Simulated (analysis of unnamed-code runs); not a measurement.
# Polaron hop: electron on Mo in Na₂MoO₄

In Na₂MoO₄ (Fd3̄m) one electron was added, which traps itself on a Mo atom with the lattice distorted round it. The picture follows the energy (PBEsol+U, 56 atoms) while all atoms move in a straight line from the structure with the electron on one atom to that with it on another, 3.9 Å away, keeping the lowest state found at each point.

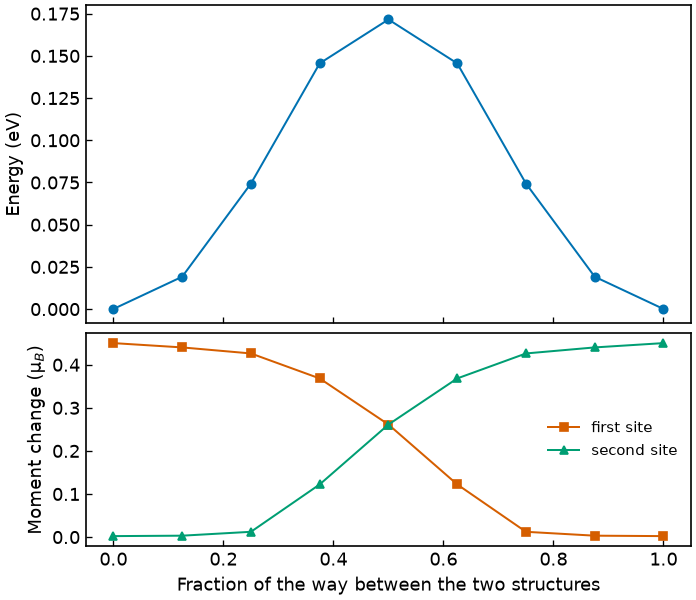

The energy rises to 0.17 eV halfway, and both ends are alike. At the start the electron sits on the first Mo atom, whose moment differs from that in the host by 0.45 μB; at the end it sits on the second. At the top both atoms share it (0.26 and 0.26 μB). The straight line between the structures isn't the lowest path, and only a few of its points were run, so this is a rough figure for the barrier. Both the trapping and the barrier depend on the U that was chosen.

Values given without a source come from calculations.

Wall times in the study that this comes from, which may hold more runs than are used here (Na2MoO4, 56 atoms, k-mesh 1×1×1, cutoff 420 eV), all on 4 threads of Intel Xeon Platinum 8375C at 2.90GHz (Ice Lake), shared host:

| run | level | charge | runs | wall time |
| --- | --- | --- | --- | --- |
| relaxation of atoms | PBEsol+U | 0 | 1 | 16 s |
| relaxation of atoms | PBEsol+U, spin-polarised | -1 | 2 | 45 s each |
| SCF, from a saved state | PBEsol+U, spin-polarised | -1 | 10 | 10 to 17 s each |
| SCF | PBEsol+U, spin-polarised | -1 | 1 | 26 s |

Each time is that of one step. Some steps read the files of earlier runs, which need not all be listed here.
